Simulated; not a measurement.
# CHBSi (triplet): wB97M-V, B2PLYP over vertical spin and charge gaps, def2-QZVPP

How well do these functionals follow the top wave-function level for CHBSi (triplet) over vertical spin and charge gaps?

Method: def2-QZVPP, all electrons in the functionals, frozen cores in the correlation of double hybrids and RPA; program: unnamed code, Gaussian basis.

Plan: wB97M-V, B2PLYP, at charge 0, triplet; charge 0, singlet; charge 0, quintet; charge 1, doublet; charge 1, quartet.

2 further runs of the same task are left out: 2 set aside as unsound or not needed.

## Step 1: The system

The geometry is a PBE0/def2-TZVP stationary point (not a proven minimum).

4 atoms, charge 0, spin multiplicity 3.

Atoms are counted from 1 here; the program's logs count them from 0.

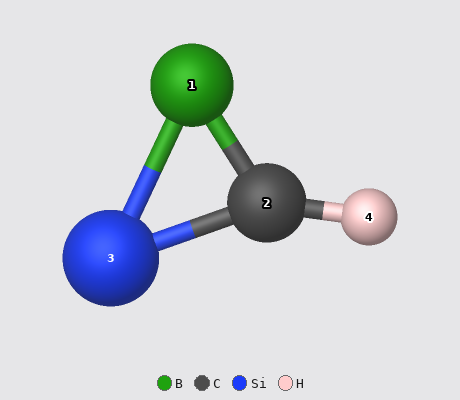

The structure; boron green, carbon dark grey, silicon blue, hydrogen pink; atoms are numbered from 1 in the order of the file.

Coordinates:

```xyz
4
CHBSi
B     0.0000   -0.9058    0.9676
C     0.0000    0.5612    0.8684
Si    0.0000    0.0615   -0.8030
H     0.0000    1.3150    1.6480
```

No dispersion term is added; wB97M-V holds VV10 nonlocal correlation.

The geometry shown and the zero of energy belong to the point charge 0, triplet. The yardstick, UCCSD(T), and other wave-function levels (R restricted, U unrestricted, valence and pair active spaces) come from earlier runs.

## Step 2: wB97M-V, charge 0, triplet

Contents of in.yaml:

```yaml
crystal:
  periodic: [false, false, false]
  atoms:
    - {symbol: B, position_ang: [0.000000, -0.905839, 0.967609]}
    - {symbol: C, position_ang: [0.000000, 0.561227, 0.868427]}
    - {symbol: Si, position_ang: [0.000000, 0.061485, -0.802988]}
    - {symbol: H, position_ang: [0.000000, 1.315005, 1.647998]}
basis:
  gaussian: {orbitals: "def2-QZVPP.json"}
magnetization: {spin_polarized: true, initial_magnetization: 2}
hamiltonian: {xc: {name: wB97M-V}}
output: {orbitals: {seedname: orbitals}}
```

Started as:

```
$ dft run in.yaml --threads 1 --pin off --events-out ev --progress --plain --max-ram 2393MiB
```

The log of the run:

```text
Functional definition: wB97M-V
  name "wB97M-V"
  cite "Mardirossian & Head-Gordon, J. Chem. Phys. 144, 214110 (2016) doi:10.1063/1.4952647"
  cite "Becke, J. Chem. Phys. 107, 8554 (1997) doi:10.1063/1.475007"
  cite "Vydrov & Van Voorhis, J. Chem. Phys. 133, 244103 (2010) doi:10.1063/1.3521275"
  # Of w^i u^j: cxij and so on, Table III.
  parameter omega = 0.3/bohr
  parameter cx = 0.15
  parameter cx01 = 1.007
  parameter cx10 = 0.259
  parameter css00 = 0.443
  parameter css04 = -1.437
  parameter css10 = -4.535
  parameter css20 = -3.390
  parameter css43 = 4.278
  parameter cos00 = 1.000
  parameter cos10 = 1.358
  parameter cos20 = 2.924
  parameter cos21 = -8.812
  parameter cos60 = -1.390
  parameter cos61 = 9.142
  parameter b = 6.0
  parameter c = 0.01
  gx(w, u) = 1 - cx + cx01*u + cx10*w
  gss(w, u) = css00 + css04*u^4 + css10*w + css20*w^2 + css43*w^4*u^3
  gos(w, u) = cos00 + cos10*w + (cos20 + cos21*u)*w^2 + (cos60 + cos61*u)*w^6
  exchange = spin_sum(e_x_unif_sr(omega)*gx(b97_w, b97_u_x)) + cx*exact_x_sr(omega) + exact_x_lr(omega)
  correlation = spin_sum(e_c_pw_mod_same_spin*gss(b97_w, b97_u_same))
      + integral(e_c_pw_mod_opposite_spin*gos(b97_w_opposite, b97_u_opposite)) + vv10(b, c)
779 factors; their error is unknown
193 factors; integrals over basis functions are off by at most 2.2e-5 eV
mean field evaluation 1: about -9595.4180 eV, gradient 3.6e1 eV
mean field evaluation 2: about -9592.6464 eV, gradient 4.1e1 eV
mean field evaluation 4: about -9601.9375 eV, gradient 1.5e0 eV
mean field evaluation 8: about -9602.0147 eV, gradient 1.0e-1 eV
mean field evaluation 16: about -9602.0196 eV, gradient 9.6e-4 eV
mean field -9602.01960583 eV, -352.8677120318 hartree, gradient 7.8e-5 eV, S^2 2.010476; 0 other end points of the search recorded, 0 dependent functions left out
reference -9602.01964870 eV, -352.8677136070 hartree; 14, 12 occupied and 200, 202 virtual orbitals, 779 factors
Total energy: -9602.01964870 eV, -352.8677136070 hartree
```

Wall time 37 s (1 thread of Arm Neoverse N1, shared host); peak memory 0.57 GiB.

From the report: ⟨S²⟩ of the determinant 2.010 (pure triplet: 2.00).

## Step 3: wB97M-V, charge 0, singlet

in.yaml: that of step 2 with these lines changed.

```diff
@@ -9,3 +9,3 @@
   gaussian: {orbitals: "def2-QZVPP.json"}
-magnetization: {spin_polarized: true, initial_magnetization: 2}
+magnetization: {spin_polarized: true, initial_magnetization: 0}
 hamiltonian: {xc: {name: wB97M-V}}
```

Launched as before.

The log of the run:

```text
Functional definition: wB97M-V
  name "wB97M-V"
  cite "Mardirossian & Head-Gordon, J. Chem. Phys. 144, 214110 (2016) doi:10.1063/1.4952647"
  cite "Becke, J. Chem. Phys. 107, 8554 (1997) doi:10.1063/1.475007"
  cite "Vydrov & Van Voorhis, J. Chem. Phys. 133, 244103 (2010) doi:10.1063/1.3521275"
  # Of w^i u^j: cxij and so on, Table III.
  parameter omega = 0.3/bohr
  parameter cx = 0.15
  parameter cx01 = 1.007
  parameter cx10 = 0.259
  parameter css00 = 0.443
  parameter css04 = -1.437
  parameter css10 = -4.535
  parameter css20 = -3.390
  parameter css43 = 4.278
  parameter cos00 = 1.000
  parameter cos10 = 1.358
  parameter cos20 = 2.924
  parameter cos21 = -8.812
  parameter cos60 = -1.390
  parameter cos61 = 9.142
  parameter b = 6.0
  parameter c = 0.01
  gx(w, u) = 1 - cx + cx01*u + cx10*w
  gss(w, u) = css00 + css04*u^4 + css10*w + css20*w^2 + css43*w^4*u^3
  gos(w, u) = cos00 + cos10*w + (cos20 + cos21*u)*w^2 + (cos60 + cos61*u)*w^6
  exchange = spin_sum(e_x_unif_sr(omega)*gx(b97_w, b97_u_x)) + cx*exact_x_sr(omega) + exact_x_lr(omega)
  correlation = spin_sum(e_c_pw_mod_same_spin*gss(b97_w, b97_u_same))
      + integral(e_c_pw_mod_opposite_spin*gos(b97_w_opposite, b97_u_opposite)) + vv10(b, c)
779 factors; their error is unknown
193 factors; integrals over basis functions are off by at most 2.2e-5 eV
mean field evaluation 1: about -9595.1280 eV, gradient 3.9e1 eV
mean field evaluation 2: about -9594.6658 eV, gradient 3.8e1 eV
mean field evaluation 4: about -9602.2758 eV, gradient 1.2e0 eV
mean field evaluation 8: about -9602.3038 eV, gradient 2.0e-1 eV
mean field evaluation 16: about -9602.3091 eV, gradient 7.1e-4 eV
mean field evaluation 32: about -9602.3111 eV, gradient 1.2e-2 eV
mean field -9602.31114973 eV, -352.8784260724 hartree, gradient 9.3e-6 eV, S^2 0.111396; 5 other end points of the search recorded, 0 dependent functions left out
reference -9602.31119288 eV, -352.8784276582 hartree; 13, 13 occupied and 201, 201 virtual orbitals, 779 factors
Total energy: -9602.31119288 eV, -352.8784276582 hartree
```

It took 2.7 min on 1 thread of Arm Neoverse N1, shared host; peak memory 0.81 GiB.

From the report: ⟨S²⟩ of the determinant 0.111 (pure singlet: 0.00).

From charge 0, triplet: -28.1 kJ/mol.

## Step 4: wB97M-V, charge 0, quintet

in.yaml: that of step 3 with these lines changed.

```diff
@@ -9,3 +9,3 @@
   gaussian: {orbitals: "def2-QZVPP.json"}
-magnetization: {spin_polarized: true, initial_magnetization: 0}
+magnetization: {spin_polarized: true, initial_magnetization: 4}
 hamiltonian: {xc: {name: wB97M-V}}
```

Launched as before.

The log of the run:

```text
Functional definition: wB97M-V
  name "wB97M-V"
  cite "Mardirossian & Head-Gordon, J. Chem. Phys. 144, 214110 (2016) doi:10.1063/1.4952647"
  cite "Becke, J. Chem. Phys. 107, 8554 (1997) doi:10.1063/1.475007"
  cite "Vydrov & Van Voorhis, J. Chem. Phys. 133, 244103 (2010) doi:10.1063/1.3521275"
  # Of w^i u^j: cxij and so on, Table III.
  parameter omega = 0.3/bohr
  parameter cx = 0.15
  parameter cx01 = 1.007
  parameter cx10 = 0.259
  parameter css00 = 0.443
  parameter css04 = -1.437
  parameter css10 = -4.535
  parameter css20 = -3.390
  parameter css43 = 4.278
  parameter cos00 = 1.000
  parameter cos10 = 1.358
  parameter cos20 = 2.924
  parameter cos21 = -8.812
  parameter cos60 = -1.390
  parameter cos61 = 9.142
  parameter b = 6.0
  parameter c = 0.01
  gx(w, u) = 1 - cx + cx01*u + cx10*w
  gss(w, u) = css00 + css04*u^4 + css10*w + css20*w^2 + css43*w^4*u^3
  gos(w, u) = cos00 + cos10*w + (cos20 + cos21*u)*w^2 + (cos60 + cos61*u)*w^6
  exchange = spin_sum(e_x_unif_sr(omega)*gx(b97_w, b97_u_x)) + cx*exact_x_sr(omega) + exact_x_lr(omega)
  correlation = spin_sum(e_c_pw_mod_same_spin*gss(b97_w, b97_u_same))
      + integral(e_c_pw_mod_opposite_spin*gos(b97_w_opposite, b97_u_opposite)) + vv10(b, c)
779 factors; their error is unknown
193 factors; integrals over basis functions are off by at most 2.2e-5 eV
mean field evaluation 1: about -9590.9792 eV, gradient 3.6e1 eV
mean field evaluation 2: about -9588.0420 eV, gradient 4.1e1 eV
mean field evaluation 4: about -9597.7317 eV, gradient 1.6e0 eV
mean field evaluation 8: about -9597.8672 eV, gradient 2.2e-1 eV
mean field evaluation 16: about -9597.8760 eV, gradient 2.5e-3 eV
mean field evaluation 32: about -9597.8760 eV, gradient 6.8e-6 eV
mean field -9597.90077106 eV, -352.7163476456 hartree, gradient 4.0e-7 eV, S^2 6.007938; 4 other end points of the search recorded, 0 dependent functions left out
reference -9597.90081193 eV, -352.7163491476 hartree; 15, 11 occupied and 199, 203 virtual orbitals, 779 factors
Total energy: -9597.90081193 eV, -352.7163491476 hartree
```

Run time: 3.4 min. Hardware: 1 thread of Arm Neoverse N1, shared host; peak memory 0.77 GiB.

From the report: ⟨S²⟩ of the determinant 6.008 (pure quintet: 6.00).

From charge 0, triplet: +397.4 kJ/mol.

## Step 5: wB97M-V, charge 1, doublet

in.yaml: that of step 4 with these lines changed.

```diff
@@ -9,3 +9,4 @@
   gaussian: {orbitals: "def2-QZVPP.json"}
-magnetization: {spin_polarized: true, initial_magnetization: 4}
+total_charge: 1
+magnetization: {spin_polarized: true, initial_magnetization: 1}
 hamiltonian: {xc: {name: wB97M-V}}
```

Launched as before.

The log of the run:

```text
Functional definition: wB97M-V
  name "wB97M-V"
  cite "Mardirossian & Head-Gordon, J. Chem. Phys. 144, 214110 (2016) doi:10.1063/1.4952647"
  cite "Becke, J. Chem. Phys. 107, 8554 (1997) doi:10.1063/1.475007"
  cite "Vydrov & Van Voorhis, J. Chem. Phys. 133, 244103 (2010) doi:10.1063/1.3521275"
  # Of w^i u^j: cxij and so on, Table III.
  parameter omega = 0.3/bohr
  parameter cx = 0.15
  parameter cx01 = 1.007
  parameter cx10 = 0.259
  parameter css00 = 0.443
  parameter css04 = -1.437
  parameter css10 = -4.535
  parameter css20 = -3.390
  parameter css43 = 4.278
  parameter cos00 = 1.000
  parameter cos10 = 1.358
  parameter cos20 = 2.924
  parameter cos21 = -8.812
  parameter cos60 = -1.390
  parameter cos61 = 9.142
  parameter b = 6.0
  parameter c = 0.01
  gx(w, u) = 1 - cx + cx01*u + cx10*w
  gss(w, u) = css00 + css04*u^4 + css10*w + css20*w^2 + css43*w^4*u^3
  gos(w, u) = cos00 + cos10*w + (cos20 + cos21*u)*w^2 + (cos60 + cos61*u)*w^6
  exchange = spin_sum(e_x_unif_sr(omega)*gx(b97_w, b97_u_x)) + cx*exact_x_sr(omega) + exact_x_lr(omega)
  correlation = spin_sum(e_c_pw_mod_same_spin*gss(b97_w, b97_u_same))
      + integral(e_c_pw_mod_opposite_spin*gos(b97_w_opposite, b97_u_opposite)) + vv10(b, c)
779 factors; their error is unknown
193 factors; integrals over basis functions are off by at most 2.2e-5 eV
mean field evaluation 1: about -9578.9491 eV, gradient 5.7e1 eV
mean field evaluation 2: about -9574.1776 eV, gradient 5.7e1 eV
mean field evaluation 4: about -9593.7855 eV, gradient 2.0e0 eV
mean field evaluation 8: about -9593.8521 eV, gradient 1.7e-1 eV
mean field evaluation 16: about -9593.8579 eV, gradient 5.8e-3 eV
mean field evaluation 32: about -9593.8579 eV, gradient 7.2e-5 eV
mean field -9593.85789474 eV, -352.5677746814 hartree, gradient 7.2e-5 eV, S^2 0.781843; 2 other end points of the search recorded, 0 dependent functions left out
reference -9593.85794072 eV, -352.5677763711 hartree; 13, 12 occupied and 201, 202 virtual orbitals, 779 factors
Total energy: -9593.85794072 eV, -352.5677763711 hartree
```

Wall time 61 s (1 thread of Arm Neoverse N1, shared host); peak memory 0.59 GiB.

From the report: ⟨S²⟩ of the determinant 0.782 (pure doublet: 0.75).

From charge 0, triplet: +787.5 kJ/mol.

## Step 6: wB97M-V, charge 1, quartet

in.yaml: that of step 5 with these lines changed.

```diff
@@ -10,3 +10,3 @@
 total_charge: 1
-magnetization: {spin_polarized: true, initial_magnetization: 1}
+magnetization: {spin_polarized: true, initial_magnetization: 3}
 hamiltonian: {xc: {name: wB97M-V}}
```

The command is unchanged.

The log of the run:

```text
Functional definition: wB97M-V
  name "wB97M-V"
  cite "Mardirossian & Head-Gordon, J. Chem. Phys. 144, 214110 (2016) doi:10.1063/1.4952647"
  cite "Becke, J. Chem. Phys. 107, 8554 (1997) doi:10.1063/1.475007"
  cite "Vydrov & Van Voorhis, J. Chem. Phys. 133, 244103 (2010) doi:10.1063/1.3521275"
  # Of w^i u^j: cxij and so on, Table III.
  parameter omega = 0.3/bohr
  parameter cx = 0.15
  parameter cx01 = 1.007
  parameter cx10 = 0.259
  parameter css00 = 0.443
  parameter css04 = -1.437
  parameter css10 = -4.535
  parameter css20 = -3.390
  parameter css43 = 4.278
  parameter cos00 = 1.000
  parameter cos10 = 1.358
  parameter cos20 = 2.924
  parameter cos21 = -8.812
  parameter cos60 = -1.390
  parameter cos61 = 9.142
  parameter b = 6.0
  parameter c = 0.01
  gx(w, u) = 1 - cx + cx01*u + cx10*w
  gss(w, u) = css00 + css04*u^4 + css10*w + css20*w^2 + css43*w^4*u^3
  gos(w, u) = cos00 + cos10*w + (cos20 + cos21*u)*w^2 + (cos60 + cos61*u)*w^6
  exchange = spin_sum(e_x_unif_sr(omega)*gx(b97_w, b97_u_x)) + cx*exact_x_sr(omega) + exact_x_lr(omega)
  correlation = spin_sum(e_c_pw_mod_same_spin*gss(b97_w, b97_u_same))
      + integral(e_c_pw_mod_opposite_spin*gos(b97_w_opposite, b97_u_opposite)) + vv10(b, c)
779 factors; their error is unknown
193 factors; integrals over basis functions are off by at most 2.2e-5 eV
mean field evaluation 1: about -9577.5546 eV, gradient 5.4e1 eV
mean field evaluation 2: about -9564.2380 eV, gradient 6.6e1 eV
mean field evaluation 4: about -9591.6012 eV, gradient 2.5e0 eV
mean field evaluation 8: about -9591.6728 eV, gradient 2.0e-1 eV
mean field evaluation 16: about -9591.6766 eV, gradient 2.2e-3 eV
mean field evaluation 32: about -9591.8555 eV, gradient 2.4e-2 eV
mean field -9591.85556480 eV, -352.4941904132 hartree, gradient 8.5e-6 eV, S^2 3.756148; 2 other end points of the search recorded, 0 dependent functions left out
reference -9591.85561027 eV, -352.4941920843 hartree; 14, 11 occupied and 200, 203 virtual orbitals, 779 factors
Total energy: -9591.85561027 eV, -352.4941920843 hartree
```

Wall time 2.4 min (1 thread of Arm Neoverse N1, shared host); peak memory 0.8 GiB.

From the report: ⟨S²⟩ of the determinant 3.756 (pure quartet: 3.75).

From charge 0, triplet: +980.7 kJ/mol.

(Part 1 of 2 ends here.)
